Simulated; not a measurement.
Single-point calculation of SnO2

System: SnO2 (I4/m, 12 atoms in the cell).
Method: DFT PBE, scalar-relativistic, plane waves, PAW, no spin polarisation.

The structure derives from a Materials Project entry. Figures and captions count atoms from 1; the log counts them from 0 in places.

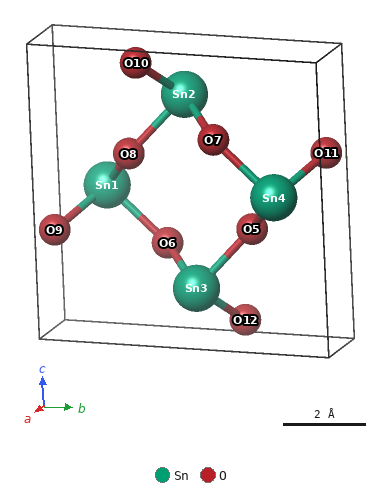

Figure 1. The input geometry (ball-and-stick view of the cell of the calculation, seen slightly off an axis; atoms are numbered from 1 in the order of the input).

## Input file
```yaml
crystal:
  lattice:
    - [0.0, 0.0, 3.232466]
    - [-5.37331, 5.37331, 1.616233]
    - [-5.37331, -5.37331, 1.616233]
  atoms:
    - { symbol: Sn, position: [0.1689325, 0.182144, 0.479991] }
    - { symbol: Sn, position: [0.3510765, 0.479991, 0.817856] }
    - { symbol: Sn, position: [0.6489235, 0.520009, 0.182144] }
    - { symbol: Sn, position: [0.8310675, 0.817856, 0.520009] }
    - { symbol: O, position: [0.4570395, 0.704005, 0.381916] }
    - { symbol: O, position: [0.1610445, 0.381916, 0.295995] }
    - { symbol: O, position: [0.8389555, 0.618084, 0.704005] }
    - { symbol: O, position: [0.5429605, 0.295995, 0.618084] }
    - { symbol: O, position: [0.7943985, 0.050673, 0.36053] }
    - { symbol: O, position: [0.8450715, 0.36053, 0.949327] }
    - { symbol: O, position: [0.2056015, 0.949327, 0.63947] }
    - { symbol: O, position: [0.1549285, 0.63947, 0.050673] }
basis:
  ecutwfc: 500
  fft_grid_basis: typed
kpoints:
  mp_grid: { grid: [8, 8, 8] }
hamiltonian:
  xc: pbe
  pseudopotentials: { kind: paw }
scf:
  occupations: { method: gaussian, width: 0.05 }
output:
  forces: true
  stress: true
  eigenvalues: true
  bader: true
  write_density: true
  volumetric_format: npy
  elf: true
```

Launched with:
```bash
dft run input.yaml --threads 2 --pin off --max-ram 4096MiB --backend cpu --events-out ev --progress --plain --runs-dir out
```

## The program's output
```
Engine: dft, x86_64-unknown-linux-gnu
Pseudopotentials: kind: paw
Pseudopotential: Sn, paw, valence charge 14, recommended cutoff 420 eV (normal), Sn.paw
Pseudopotential: O, paw, valence charge 6, recommended cutoff 420 eV (normal), O.paw
Functional definition: PBE
  parameter kappa = 0.804
  parameter beta = 0.06672455060314922
  exchange = pbe_x(kappa = kappa, mu = beta*pi^2/3)
  correlation = pbe_c(beta = beta)
Crystal: 12 atoms, lattice volume = 186.658 Å³
Basis set: ecut = 500 eV, 4693 PW (Γ), exchange–correlation on 48×120×120 points (8 copies of the dense FFT grid, shifted against one another)
Bands: 64, of which v1, the nominal top of the filled ones, is band 52 counted from 1 (51 counted from 0)
Symmetry: 8 space group operations
Space group: I4/m (ITA 87), of the structure as read, at distance tolerance 5.7e-5 Å
k-points: 78 of 512
Non-local potential: Sn, projectors of the file, l = 0: 2, l = 1: 2, l = 2: 2, l = 3: 2
Non-local potential: O, projectors of the file, l = 0: 2, l = 1: 2, l = 2: 1
PAW form: soft (Blöchl's): semilocal exchange-correlation on the pseudo side does not see the compensation charge
PAW one-centre angular grid: Sn, 590 points (default); XC on 64 Gauss nodes
PAW one-centre angular grid: O, 110 points (default); XC on 64 Gauss nodes
Initial density: superposition of atomic densities (neutral atoms: chi_scale 0, normalization atom), corrected by the library's trained network
Initial wavefunctions: pseudopotential atomic-orbital guess
Functional: x = pbe(κ = 0.804, μ = 0.2195149727645171), c = pbe(β = 0.06672455060314922)
SCF iter   1: F=—  HF=-28635.208206 eV  |F-HF|=—  |Δ(HF+E_count)|=         —  Δρ=2.38e-3  dr2=1.05e-2  ethr=1.77e-3  ⟨swp⟩=6.0  Hψ=20271  notcnv=0  defer=151
preconditioner: auto → Resta (q_TF=auto, 2.475 Å⁻¹)  ε∞=3.1  [insulator: Δε(μ)=1.768 eV  Ē_g=18.906 eV  σ=0.050 eV  W_gap=1.00  n_scr=48 (ndim 8)  ℏωp=27.7 eV  f_vac=0.215  D(μ)=0.00/eV (n_scr^D=0)  ε∞_Penn≈3.1  vacuum switching on, ρ_ref=2.6e-2 e/Å³]
SCF iter   2: F=—  HF=-28635.212582 eV  |F-HF|=—  |Δ(HF+E_count)|=   4.38e-3  Δρ=1.20e-3  dr2=1.56e-3  ethr=1.01e-5  ⟨swp⟩=2.1  Hψ=10002  notcnv=0  defer=401
SCF iter   3: F=—  HF=-28635.213138 eV  |F-HF|=—  |Δ(HF+E_count)|=   5.56e-4  Δρ=4.92e-4  dr2=4.26e-4  ethr=1.50e-6  ⟨swp⟩=2.0  Hψ=6566  notcnv=0  defer=401
SCF iter   4: F=—  HF=-28635.213179 eV  |F-HF|=—  |Δ(HF+E_count)|=   4.08e-5  Δρ=1.58e-4  dr2=4.54e-5  ethr=4.10e-7  ⟨swp⟩=2.0  Hψ=6315  notcnv=0  defer=401
SCF iter   5: F=—  HF=-28635.213209 eV  |F-HF|=—  |Δ(HF+E_count)|=   3.00e-5  Δρ=6.37e-5  dr2=6.02e-6  ethr=4.37e-8  ⟨swp⟩=2.0  Hψ=6635  notcnv=0  defer=401
SCF iter   6: F=—  HF=-28635.213212 eV  |F-HF|=—  |Δ(HF+E_count)|=   2.73e-6  Δρ=1.79e-5  dr2=5.39e-7  ethr=5.79e-9  ⟨swp⟩=2.4  Hψ=8123  notcnv=0  defer=401
SCF iter   7: F=-28635.213212 eV  HF=-28635.213212 eV  |F-HF|=6.25e-9  |Δ(HF+E_count)|=   2.83e-7  Δρ=6.06e-6  dr2=6.75e-8  ethr=9.62e-11  ⟨swp⟩=14.8  Hψ=27371  notcnv=0
SCF 1 converged in 7 iterations: F = -28635.213212 eV  dr2 = 6.75e-8
  greatest PAW one-centre occupation: 0.996 electrons in one spin orbital (limit 2), on the Sn atom at site 2 (counted from 0), in its partial waves of l = 2
SCF converged after 7 iterations
Free energy (F): -28635.213212 eV
Harris-Foulkes:  -28635.213212 eV  (|F-HF|=6.25e-9)
Internal energy: -28635.213212 eV  (E = F + TS)
E sigma→0 (E₀):  -28635.213212 eV
Fermi energy:    5.979539 eV
--- Per-component energies (eV) ---
  E_band       = -639.190525
  E_kinetic    = 2151.021603
  E_local      = -10258.897271  (includes V_loc(G=0)·N_el)
  E_nonlocal   = 267.511166
  E_hartree    = 5048.930646
  E_xc         = -2106.770981
  E_vxc        = -1123.270678  (∫ρ·V_xc dr)
  E_paw        = -17853.062281  (= ΣΔE_a)
  E_vpaw       = -1773.432833  (= ΣTr[D̂ρ^β])
  E_aug_tail   = 0.008276  (compensation charges beyond the density's cutoff)
  E_ewald      = -5883.954369
  E_smearing   = -0.000000  (= −TS)
  E_closure    = 0.000000  (closes the sum)
  Σ components = -28635.213212   (vs F -28635.213212, Δ=0.00e0)
--- Forces (eV/Å), atoms counted from 1 ---
  atom   1  Sn    -0.12823953     0.01116825     0.00000000
  atom   2  Sn     0.01116825     0.12823953     0.00000000
  atom   3  Sn    -0.01116825    -0.12823953     0.00000000
  atom   4  Sn     0.12823953    -0.01116825     0.00000000
  atom   5  O     -0.09545605    -0.05020195    -0.00000000
  atom   6  O     -0.05020195     0.09545605     0.00000000
  atom   7  O      0.05020195    -0.09545605     0.00000000
  atom   8  O      0.09545605     0.05020195     0.00000000
  atom   9  O     -0.19051907    -0.16900843    -0.00000000
  atom  10  O     -0.16900843     0.19051907     0.00000000
  atom  11  O      0.19051907     0.16900843     0.00000000
  atom  12  O      0.16900843    -0.19051907     0.00000000
  max |Σ_I F_I| component: 5.55e-17 eV/Å
--- Stress (GPa, compression-positive) ---
       -0.142009       0.000000       0.000000
       -0.000000      -0.142009       0.000000
       -0.000000       0.000000      -0.644007
  P = ⅓ Tr σ = -0.3093 GPa (-3.093 kbar)
--- Band table (eV; the first three rows and the last of 78) ---
  k-point 0: bands = ["-15.3518", "-15.3518", "-15.1838", "-14.7984", "-14.6992", "-14.6599", "-14.6500", "-14.6500", "-14.6475", "-14.6475", "-14.6097", "-14.5957", "-14.5532", "-14.5360", "-14.4824", "-14.4824", "-14.4787", "-14.4787", "-14.4220", "-14.4093", "-12.9995", "-12.2303", "-11.8266", "-11.8266", "-11.5121", "-10.6405", "-10.2062", "-10.2062", "-1.1423", "-0.7345", "-0.7345", "0.9854", "1.7031", "2.3808", "2.3808", "2.5981", "2.6167", "2.6282", "2.6282", "3.3094", "3.6441", "3.8726", "4.0168", "4.2725", "4.2725", "4.4094", "4.4740", "4.4740", "4.5613", "4.8956", "4.8956", "4.9964", "6.8702", "9.7940", "9.7940", "10.1633", "11.8247", "11.8247", "12.2647", "12.4152", "14.2356", "15.4861", "15.7741", "15.7741"]
  k-point 1: bands = ["-15.3641", "-15.3522", "-15.1605", "-14.8053", "-14.6990", "-14.6682", "-14.6496", "-14.6476", "-14.6475", "-14.6452", "-14.6092", "-14.5963", "-14.5538", "-14.5396", "-14.4825", "-14.4822", "-14.4786", "-14.4782", "-14.4215", "-14.4097", "-12.9838", "-12.2761", "-11.8169", "-11.7989", "-11.4930", "-10.7085", "-10.2002", "-10.1653", "-1.2908", "-0.7505", "-0.5393", "1.0038", "1.6881", "2.3240", "2.3808", "2.4503", "2.6583", "2.6800", "2.7220", "3.3466", "3.6136", "3.8617", "4.0079", "4.2673", "4.2723", "4.4085", "4.4221", "4.4829", "4.5583", "4.8570", "4.8935", "5.0186", "6.9875", "9.6088", "9.8218", "10.2807", "11.8108", "11.8361", "12.2733", "12.4044", "14.2183", "15.3881", "15.7584", "15.8157"]
  k-point 2: bands = ["-15.3867", "-15.3531", "-15.1064", "-14.8282", "-14.6985", "-14.6805", "-14.6485", "-14.6479", "-14.6476", "-14.6409", "-14.6077", "-14.5977", "-14.5552", "-14.5472", "-14.4829", "-14.4818", "-14.4785", "-14.4774", "-14.4200", "-14.4110", "-12.9394", "-12.3815", "-11.8019", "-11.7230", "-11.4501", "-10.8547", "-10.1850", "-10.0938", "-1.4876", "-0.7879", "-0.2153", "1.0473", "1.6495", "2.2155", "2.2436", "2.3807", "2.7187", "2.8131", "2.8326", "3.4029", "3.5287", "3.8261", "4.0073", "4.2543", "4.2583", "4.2719", "4.4507", "4.5075", "4.5493", "4.7846", "4.8918", "5.0455", "7.2863", "9.2659", "9.8888", "10.4313", "11.7817", "11.8772", "12.2676", "12.3825", "14.1888", "15.2444", "15.7307", "15.7999"]
  k-point 77: bands = ["-15.4436", "-15.3766", "-15.3766", "-15.2730", "-14.8930", "-14.7515", "-14.7515", "-14.6268", "-14.6055", "-14.5895", "-14.5829", "-14.5829", "-14.4764", "-14.4707", "-14.4707", "-14.4572", "-14.4288", "-14.4288", "-14.4270", "-14.4248", "-11.6918", "-11.5843", "-11.5843", "-11.3872", "-10.1399", "-10.0491", "-10.0491", "-9.9518", "-1.6265", "-1.3897", "-1.2531", "-1.2531", "0.8670", "0.8670", "0.9939", "1.2817", "1.4595", "1.5291", "1.5291", "2.2131", "3.5484", "3.7736", "3.7736", "4.1857", "4.3136", "4.3136", "4.3273", "4.3496", "4.4181", "4.7523", "4.7523", "4.9579", "10.3818", "10.6152", "10.9117", "10.9117", "12.9477", "13.2312", "13.2312", "14.8051", "15.2546", "15.6828", "15.6828", "15.8598"]
--- Bader charges: 12 sites ---
  site symbol  charge [e]  shift [e]
     0     Sn      2.4085     0.0121
     1     Sn      2.4085     0.0121
     2     Sn      2.4085     0.0121
     3     Sn      2.4085     0.0121
     4      O     -1.2306     0.0063
     5      O     -1.2306     0.0063
     6      O     -1.2306     0.0063
     7      O     -1.2306     0.0063
     8      O     -1.1779     0.0058
     9      O     -1.1779     0.0058
    10      O     -1.1779     0.0058
    11      O     -1.1779     0.0058
  estimated error of the sums over rays = 2.7e-4 e
```

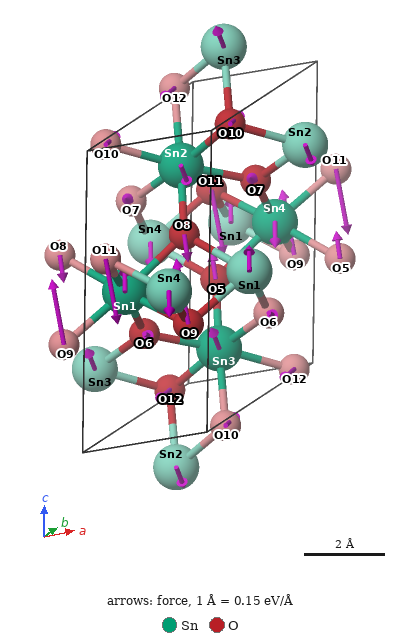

Figure 2. Forces on the atoms as pink arrows (ball-and-stick view of the cell of the calculation, seen slightly off an axis; neighbours outside the cell are drawn fainter; atoms are numbered from 1 in the order of the input). The largest act on O9, O10, O11, O12 (0.25 eV/Å); all 4 Sn atoms (0.13 eV/Å); O5, O6, O7, O8 (0.11 eV/Å). The geometry is not a stationary point of this energy.

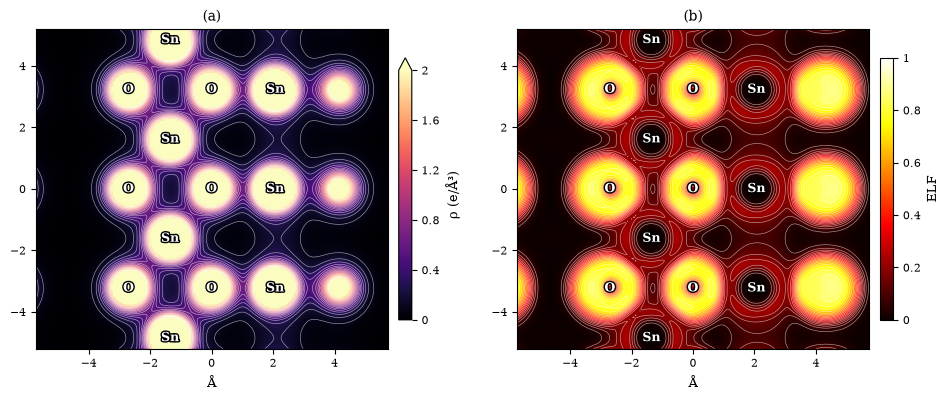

Figure 3. (a) valence charge density (pseudo); (b) ELF on the (100) plane of the conventional cell. The plane passes through Sn and O nuclei. Sn–O (2.06 Å): ρ is about 0.66 e/Å³ halfway; the ELF is about 0.25 at the midpoint. Sn–O (2.11 Å): the density is about 0.6 e/Å³ at the midpoint; the ELF is about 0.25 at the midpoint. Away from the nuclei the density in this plane falls to 0.006 e/Å³ at its lowest. The fields are those of the smooth PAW valence density.

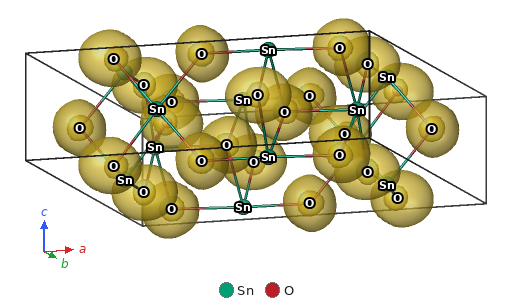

Figure 4. Isosurface of the electron localisation function at 0.7 (yellow), seen at an oblique angle. Only the valence region is drawn (cores and ρ < 0.01 e/Å³ removed). Sticks mark near contacts. The outline is the cell set on symmetry axes. Along the contacts the grid gives the following. Sn–O (2.06 Å): the ELF is about 0.25 at the midpoint. Sn–O (2.11 Å): the ELF is about 0.25 at the midpoint.

## Results in brief

```tsv
quantity	value
outcome	converged
space group (tolerance 0.01 Å)	I4/m (87)
electrons treated	104
free energy	−28635.2132 eV
Fermi energy	5.980 eV
gap on the k-point mesh	1.78 eV
pressure	−0.31 GPa
largest force (length of the vector)	0.255 eV/Å
hardware	2 threads of AMD EPYC (Zen 5), 128 GiB of memory available, shared host
wall time	56 s (CPU time 1.8 min)
peak memory	1.1 GiB
```
